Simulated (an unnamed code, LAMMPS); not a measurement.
**What do other settings change for amorphous polycarbonate of ethylene (as short chains C26O24H38) at 300 K (176 atoms)?**

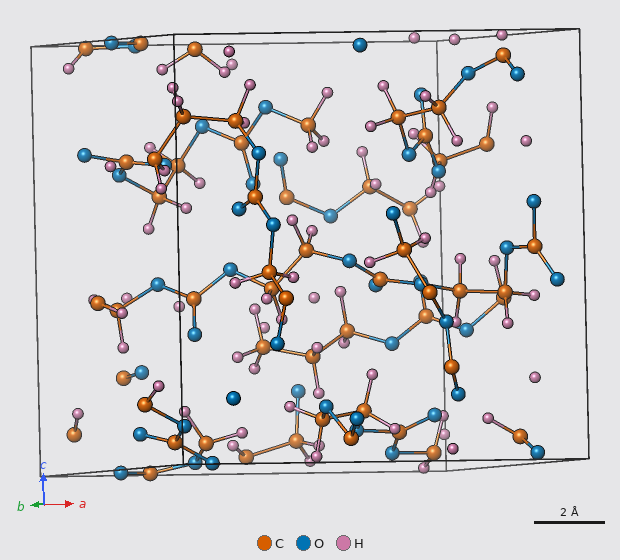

The cell (carbon orange, oxygen blue, hydrogen pink). Bonds to atoms that aren't drawn are left out. Some periodic images of atoms are drawn too.

Density of this cell: 1.28 g/cm³. The cell holds 176 atoms: 52 C, 48 O and 76 H. Its edges and angles: a = 12.392 Å, b = 12.392 Å, c = 12.392 Å, α = 90.0°, β = 90.0°, γ = 90.0°. 2 polycarbonate of ethylene chains of 8 units with methyl end groups placed at random, at 1.28 g/cm³; overlaps pushed apart, then 20 ps at 800 K with MMFF94 bonds, angles, torsions, charges and radii (Halgren, J. Comput. Chem. 17, 490 (1996)) in harmonic and 12-6 forms. Snapshot after 30 ps at 300 K and fixed volume.

Geometry: as in the input.

Reference run: Kohn-Sham DFT, PBE+D4, PAW (set soft_2), plane waves (unnamed code), cutoff 420 eV, Γ point, gaussian smearing of 0.025 eV.

```
r.m.s. force component                           : 0.9482 eV/Å
pressure                                         : 0.8241 GPa
gap (highest filled to lowest empty level) : 5.211 eV
SCF cycles                                       : 10
time                                             : 38 s on 4 threads of Arm Neoverse V2, shared host
```

Q: Estimate how much each variant changes the results, and its time and memory.
- functional RPBE+D4
- accuracy high
- dispersion D3(BJ)
- cutoff 300 eV
- functional BLYP+D4
- support functions low
- hamiltonian.dispersion = "d3bjatm", scf.initial_density.chi_scale = 0.3, scf.occupations.method = "fermi_dirac" and scf.occupations.width = 0.05

Differences are against the plane-wave reference (Kohn-Sham DFT, PBE+D4, PAW (set soft_2), plane waves), whose r.m.s. force component is 0.948 eV/Å. Energies are set beside the reference only for runs with its functional, potentials and electron count. The program adds a Pulay correction for the finite basis to its stress, so pressure follows the cutoff otherwise than in a code without one. Times are for 4 threads of Arm Neoverse V2, shared host. The reference's time includes grids, which some other runs skip.

| run | Δ force, r.m.s. (meV/Å) | share of r.m.s. force (%) | Δ energy (meV/atom) | Δ pressure (GPa) | Δ gap (eV) | cycles | time | host memory (GiB) |
| --- | --- | --- | --- | --- | --- | --- | --- | --- |
| reference | - | - | - | - | - | 10 | 38 s | 2.6 |
| functional RPBE+D4 | 103 | 10.8 | - | 0.871 | 0.0439 | 10 | 36 s | 2.7 |
| accuracy high | 0.012 | 0.0013 | 0 | 0 | 0 | 12 | 42 s | 2.7 |
| dispersion D3(BJ) | 4.77 | 0.503 | - | -0.0078 | 0 | 10 | 32 s | 2.6 |
| cutoff 300 eV | 117 | 12.3 | 173 | 1.13 | -0.008 | 11 | 25 s | 1.7 |
| functional BLYP+D4 | 133 | 14.0 | - | 0.486 | 0.0157 | 11 | 37 s | 2.7 |
| support functions low | 6.21 | 0.654 | -4.81 | -0.0317 | 6.0e-4 | 13 | 2.6 min | 3.9 |
| hamiltonian.dispersion = "d3bjatm", scf.initial_density.chi_scale = 0.3, scf.occupations.method = "fermi_dirac" and scf.occupations.width = 0.05 | 4.57 | 0.482 | - | 0.0585 | -1.0e-4 | 15 | 51 s | 2.6 |

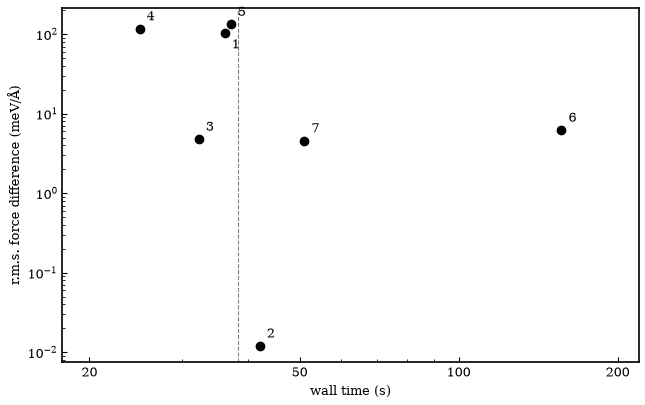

Force difference from the reference against wall time; the dashed line marks the reference's time. Points: 1 functional RPBE+D4; 2 accuracy high; 3 dispersion D3(BJ); 4 cutoff 300 eV; 5 functional BLYP+D4; 6 support functions low; 7 hamiltonian.dispersion = "d3bjatm", scf.initial_density.chi_scale = 0.3, scf.occupations.method = "fermi_dirac" and scf.occupations.width = 0.05.

Among the changes of functional, dispersion, potentials or spin set against this reference that can be judged, functional BLYP+D4 moves the forces most, by 133 meV/Å r.m.s. (14 %). Left aside here: hamiltonian.dispersion = "d3bjatm", scf.initial_density.chi_scale = 0.3, scf.occupations.method = "fermi_dirac" and scf.occupations.width = 0.05 (4.6 meV/Å). Among numerical settings the force difference runs from 0.012 meV/Å (accuracy high) to 117 meV/Å (cutoff 300 eV). At 176 atoms the run with support functions low takes roughly 4.1 times the time of plane waves (whose run also made extra analyses, so the like-for-like ratio is larger), in 13 SCF cycles against 10. Differences between support functions and plane waves include what basis error the plane-wave run still has. 

[Logs are printed without paths, hosts, clocks, repeated set-up lines and the standing remarks that a program may print on its own settings, such as how far it seeks lower states.]

[Hosts, paths, dates, database ids (printed as entryN), source tags and the programs' standing remarks are cut or masked in the printed files.]

[The MMFF94 radii named for the starting cell were scaled by 0.96; in molecules described by MMFF94, hydrogen bound to N, O or S took a small fixed 12-6 site in their place.]
